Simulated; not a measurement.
# Atomic motion in the optical modes of CH₄

CH₄ in the cubic space group I4̄3m. Drawn is one of the zone-centre modes. The arrows give direction and relative size of each atom's displacement. Modes computed with LDA by linear response (a plane-wave cutoff of 1007 eV and 8 × 8 × 8 k-points).

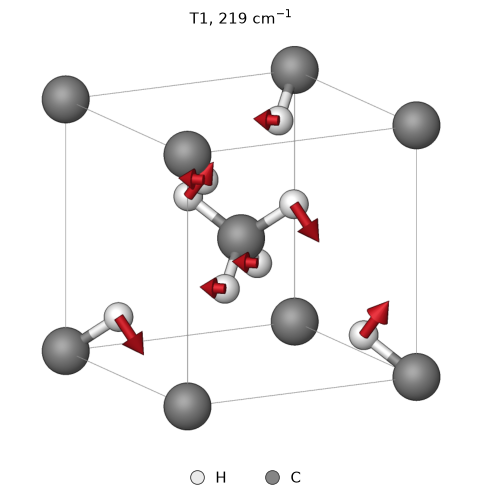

The T1 mode at 219 cm⁻¹ is threefold, so the motion can also point elsewhere; in it the C atom stays at rest and the H atoms move.

Whether CH₄ takes this structure at room conditions isn't tested here.

Measured cost: 34 s on 4 threads of Arm Neoverse V2, shared host (DFPT phonons and Raman tensors, LDA, H4C, 5 atoms, k-mesh 8×8×8, cutoff 1006.8 eV).
